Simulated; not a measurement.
## Single-point calculation, with input and output: Al

The run: single-point calculation of Al (P6₃/mmc, 4 atoms in the cell). Method and program: DFT PBE+D3(BJ), scalar-relativistic, plane waves, PAW, no spin polarisation.

The structure derives from a Materials Project entry. Figures and captions count atoms from 1; the log counts them from 0 in places.

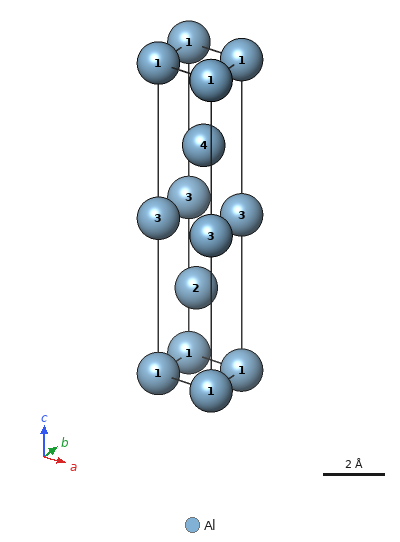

*The structure (spheres-only view of the cell of the calculation, seen slightly off an axis; atoms are numbered from 1 in the order of the input).*

Input:
```yaml
crystal:
  lattice:
    - [2.7641, 0.0, 0.0]
    - [-1.38205, 2.3937808186, 0.0]
    - [0.0, 0.0, 10.5726]
  atoms:
    - { symbol: Al, position: [0.0, 0.0, 0.0] }
    - { symbol: Al, position: [0.3333333333, 0.6666666667, 0.25] }
    - { symbol: Al, position: [0.0, 0.0, 0.5] }
    - { symbol: Al, position: [0.6666666667, 0.3333333333, 0.75] }
basis:
  ecutwfc: 420
kpoints:
  mp_grid: { grid: [18, 18, 4] }
hamiltonian:
  xc: pbe
  dispersion: d3bj
scf:
  occupations: { method: gaussian, width: 0.15 }
output:
  forces: true
  stress: true
  eigenvalues: true
  write_density: true
  write_potential: true
  elf: true
  volumetric_format: npy
```

Run on 2 threads of Intel Xeon (Granite Rapids), 32 GiB of memory available, shared host.

Launch command:
```bash
dft run input.yaml --threads 2 --pin off --max-ram 4096MiB --backend cpu --events-out ev --progress --plain --runs-dir out
```

What the program printed:
```
Engine: dft, x86_64-unknown-linux-gnu
Pseudopotentials: kind: paw
Pseudopotential: Al, paw, valence charge 3, recommended cutoff 420 eV (normal), Al.paw
Functional definition: PBE
  parameter kappa = 0.804
  parameter beta = 0.06672455060314922
  exchange = pbe_x(kappa = kappa, mu = beta*pi^2/3)
  correlation = pbe_c(beta = beta)
Crystal: 4 atoms, lattice volume = 69.955 Å³
Basis set: ecut = 420 eV, 1367 PW (Γ), exchange–correlation on 40×40×144 points (8 copies of the dense FFT grid, shifted against one another)
Bands: 10, of which v1, the nominal top of the filled ones, is band 6 counted from 1 (5 counted from 0)
Symmetry: 24 space group operations
Space group: P63/mmc (ITA 194), of the structure as read, at distance tolerance 4.1e-5 Å
k-points: 111 of 1296
Non-local potential: Al, projectors of the file, l = 0: 2, l = 1: 2, l = 2: 1
PAW form: soft (Blöchl's): semilocal exchange-correlation on the pseudo side does not see the compensation charge
PAW one-centre angular grid: Al, 110 points (default); XC on 64 Gauss nodes
Initial density: superposition of atomic densities (neutral atoms: chi_scale 0, normalization atom), corrected by the library's trained network
Initial wavefunctions: pseudopotential atomic-orbital guess
Functional: x = pbe(κ = 0.804, μ = 0.2195149727645171), c = pbe(β = 0.06672455060314922)
SCF iter   1: F=—  HF=-2151.012050 eV  |F-HF|=—  |Δ(HF+E_count)|=         —  Δρ=9.01e-4  dr2=4.72e-4  ethr=1.77e-3  ⟨swp⟩=6.3  Hψ=8868  notcnv=0
preconditioner: auto → none  [metal: Δε(μ)=0.018 eV  Ē_g=7.160 eV  σ=0.150 eV  W_gap=0.07  n_scr=6 (ndim 8)  ℏωp=15.4 eV  f_vac=0.000  D(μ)=1.81/eV (n_scr^D=6)  sad-step TF]
SCF iter   2: F=—  HF=-2151.012226 eV  |F-HF|=—  |Δ(HF+E_count)|=   1.76e-4  Δρ=5.25e-4  dr2=1.65e-4  ethr=3.93e-6  ⟨swp⟩=1.8  Hψ=2235  notcnv=0
SCF iter   3: F=—  HF=-2151.012268 eV  |F-HF|=—  |Δ(HF+E_count)|=   4.21e-5  Δρ=6.11e-5  dr2=2.98e-6  ethr=1.37e-6  ⟨swp⟩=1.6  Hψ=1419  notcnv=0
SCF iter   4: F=—  HF=-2151.012377 eV  |F-HF|=—  |Δ(HF+E_count)|=   1.08e-4  Δρ=2.44e-5  dr2=5.77e-7  ethr=2.49e-8  ⟨swp⟩=2.1  Hψ=1566  notcnv=0
SCF iter   5: F=—  HF=-2151.012377 eV  |F-HF|=—  |Δ(HF+E_count)|=   2.51e-8  Δρ=8.90e-6  dr2=3.05e-7  ethr=4.81e-9  ⟨swp⟩=2.0  Hψ=1534  notcnv=0
SCF iter   6: F=-2151.012377 eV  HF=-2151.012377 eV  |F-HF|=2.21e-9  |Δ(HF+E_count)|=   6.56e-8  Δρ=1.01e-6  dr2=2.81e-9  ethr=8.33e-10  ⟨swp⟩=5.9  Hψ=6429  notcnv=0
SCF 1 converged in 6 iterations: F = -2151.012377 eV  dr2 = 2.81e-9
  greatest PAW one-centre occupation: 0.454 electrons in one spin orbital (limit 2), on the Al atom at site 2 (counted from 0), in its partial waves of l = 0
```

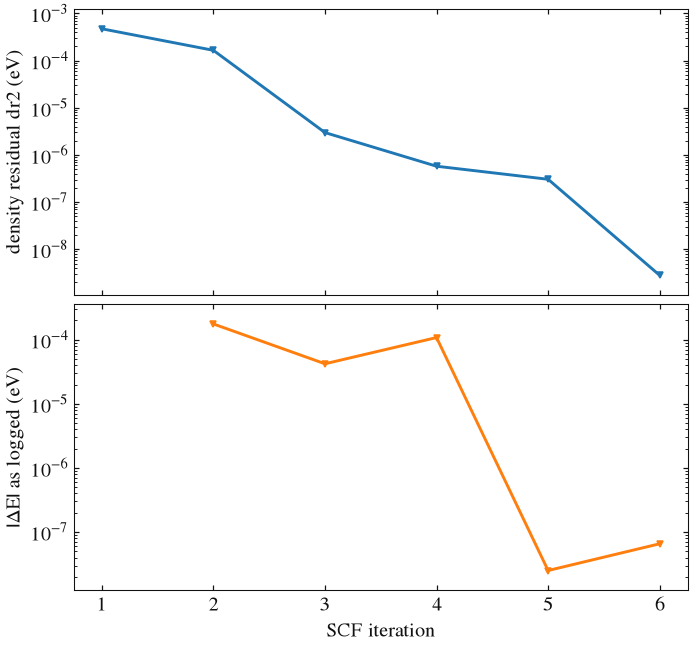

*Convergence of the self-consistent field: density residual dr2 and size of the energy change against the SCF iteration.*

The residual falls at every step.

```
SCF converged after 6 iterations
Free energy (F): -2151.012377 eV
Harris-Foulkes:  -2151.012377 eV  (|F-HF|=2.21e-9)
Internal energy: -2150.992000 eV  (E = F + TS)
E sigma→0 (E₀):  -2151.002188 eV
Entropy (-TS):   -0.020376 eV (-5.094 meV/atom)
Fermi energy:    7.281097 eV
--- Per-component energies (eV) ---
  E_band       = 36.538059
  E_kinetic    = 88.460844
  E_local      = 33.551343  (includes V_loc(G=0)·N_el)
  E_nonlocal   = 41.538236
  E_hartree    = 0.857181
  E_xc         = -157.691325
  E_vxc        = -114.177339  (∫ρ·V_xc dr)
  E_paw        = -1869.224502  (= ΣΔE_a)
  E_vpaw       = -14.549388  (= ΣTr[D̂ρ^β])
  E_aug_tail   = -0.000008  (compensation charges beyond the density's cutoff)
  E_ewald      = -287.213983
  E_disp       = -1.269787  (pairwise vdW)
  E_smearing   = -0.020376  (= −TS)
  E_closure    = 0.000000  (closes the sum)
  Σ components = -2151.012377   (vs F -2151.012377, Δ=0.00e0)
--- Forces (eV/Å), atoms counted from 1 ---
  atom   1  Al     0.00000000     0.00000000    -0.00000000
  atom   2  Al     0.00000000    -0.00000000     0.00000000
  atom   3  Al     0.00000000     0.00000000     0.00000000
  atom   4  Al     0.00000000     0.00000000     0.00000000
  max |Σ_I F_I| component: 4.63e-18 eV/Å
--- Stress (GPa, compression-positive) ---
       -1.597538       0.000000       0.000000
        0.000000      -1.597538       0.000000
        0.000000       0.000000     -10.238321
  P = ⅓ Tr σ = -4.4778 GPa (-44.778 kbar)
--- Band table (eV; the first three rows and the last of 111) ---
  k-point 0: bands = ["-3.4088", "-2.1076", "-2.1023", "1.2410", "2.3725", "8.1031", "8.1064", "16.3132", "16.3641", "19.8850"]
  k-point 1: bands = ["-3.3268", "-2.6733", "-1.3802", "0.4847", "3.2786", "6.3386", "10.0046", "14.1480", "18.5235", "19.9414"]
  k-point 2: bands = ["-3.0813", "-3.0813", "-0.5070", "-0.5070", "4.7190", "4.7190", "12.0253", "12.0253", "20.0646", "20.0646"]
  k-point 110: bands = ["5.0835", "5.0835", "5.1605", "5.1605", "5.2905", "5.2905", "7.1560", "7.1560", "8.1224", "8.1224"]
```

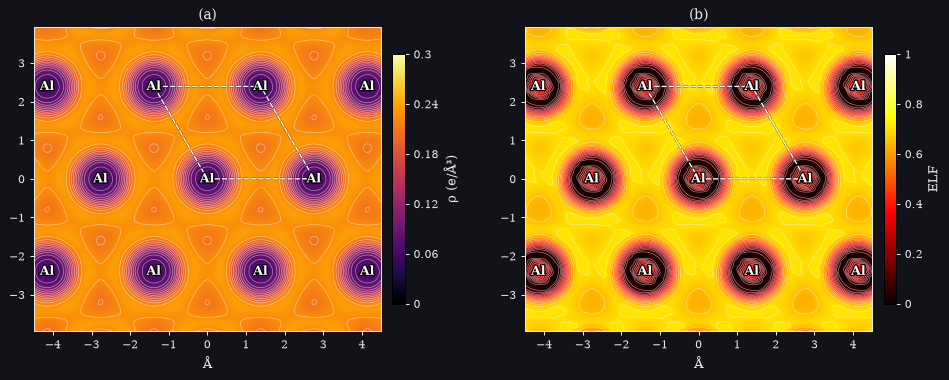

*(a) valence electron density; (b) ELF on the (001) plane of the conventional cell.*

Atoms in the plane: Al. Al–Al (2.76 Å): ρ at the midpoint is about 0.23 e/Å³; the ELF peaks at about 0.70 between the atoms. Away from the nuclei the density in this plane falls to 0.21 e/Å³ at its lowest. The fields are those of the smooth PAW valence density.

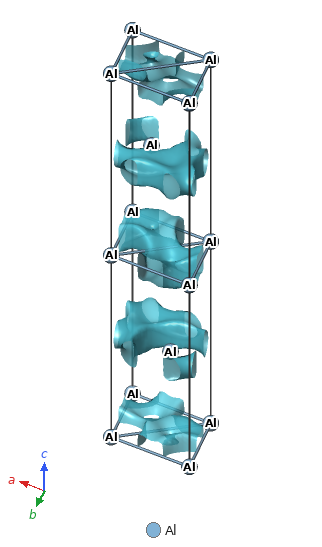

*Isosurface of the electron localisation function at 0.65 (cyan), seen at an oblique angle. Core shells and regions of very low density are left out. Sticks mark near contacts. The outline is the cell set on symmetry axes.*

Along the contacts the grid gives the following. Al–Al (2.76 Å): the ELF peaks at about 0.70 between the atoms.

Summary:

- outcome: converged
- space group (tolerance 0.01 Å): P6₃/mmc (194)
- electrons treated: 12
- free energy: −2151.0124 eV
- Fermi energy: 7.281 eV
- gap on the k-point mesh: none (metallic)
- pressure: −4.48 GPa
- largest force (length of the vector): under 0.001 eV/Å
- wall time: 1.5 s (CPU time 2.9 s)
- peak memory: 0.39 GiB
